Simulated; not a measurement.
# Charge states of Cs_B in BP

Cs on a B site (Cs_B) in BP (F4̄3m), in a supercell of 54 atoms. The total energies were computed with r²SCAN. Formation energies are given with chemical potentials of the pure elements. For B that is the B-rich limit. Other conditions shift all charge states alike, by an amount that depends on the compounds of Cs too. The solid line is the lowest formation energy, dotted lines continue each charge state, and the slope is the charge.

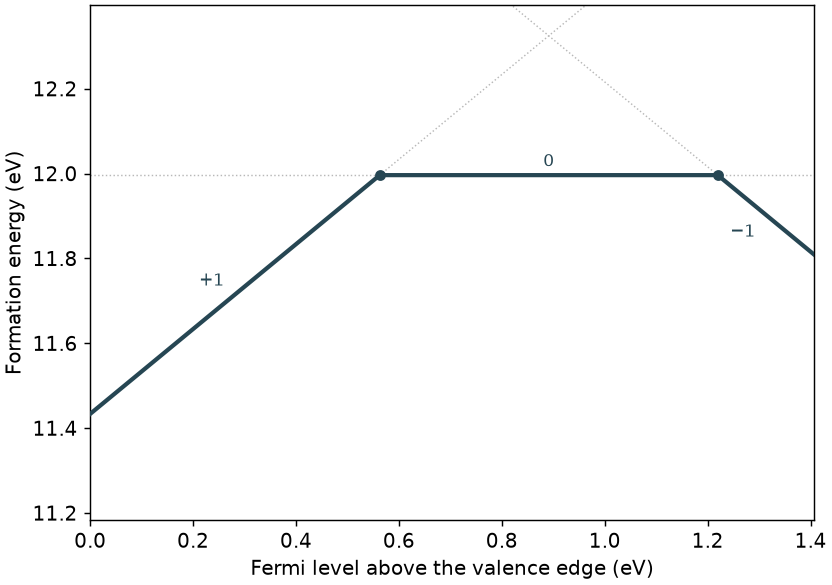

## Questions

1. Where is the level ε(0/−1)?

## Answers

1. 1.22 eV above the valence edge, which is 0.19 eV below the conduction edge.

Levels within about 0.2 eV of a band edge can't be told from shallow ones in a cell of 54 atoms. Charge states from +1 to −2 were run. In charge state −2 carriers would sit in a band of the host, so it is left out. The corrections for finite cell size reach 0.67 eV. The gap is 1.41 eV in r²SCAN, as a rule still less than the measured one. Cs is taken from the pure element. If one of its compounds is more stable under these conditions, the defect costs more, by the same amount in every charge state.

Measured cost of this study's runs, whether or not they are used above, all on 4 threads of Arm Neoverse V2, shared host:

| run | level | formula | atoms | charge | k-mesh | cutoff | runs | wall time |
| --- | --- | --- | --- | --- | --- | --- | --- | --- |
| relaxation of atoms | r2SCAN | CsB26P27 | 54 | -2 to 0 | 2×2×2 | 500 eV | 2 | 3.5 to 4.9 min each |
| relaxation of atoms | r2SCAN, spin-polarised | CsB26P27 | 54 | -2 to +1 | 2×2×2 | 500 eV | 5 | 7.7 to 12 min each |
| relaxation of atoms | r2SCAN | BP | 2 | 0 | 6×6×6 | 500 eV | 1 | 0.95 s |
| SCF, from a saved state | r2SCAN | CsB26P27 | 54 | -2 to 0 | 2×2×2 | 500 eV | 3 | 21 to 37 s each |
| SCF and fields at the nuclei, from a saved state | r2SCAN, spin-polarised | CsB26P27 | 54 | -2 to +1 | 2×2×2 | 500 eV | 5 | 49 to 55 s each |
| SCF and bands | r2SCAN | BP | 2 | 0 | 6×6×6 | 500 eV | 1 | 1.6 s |
| place-levels (post-processing) | r2SCAN | CsB26P27 | 54 | 0 | – | – | 1 | 0.37 s |

Each time is that of one step. Some steps read the files of earlier runs, which need not all be listed here.
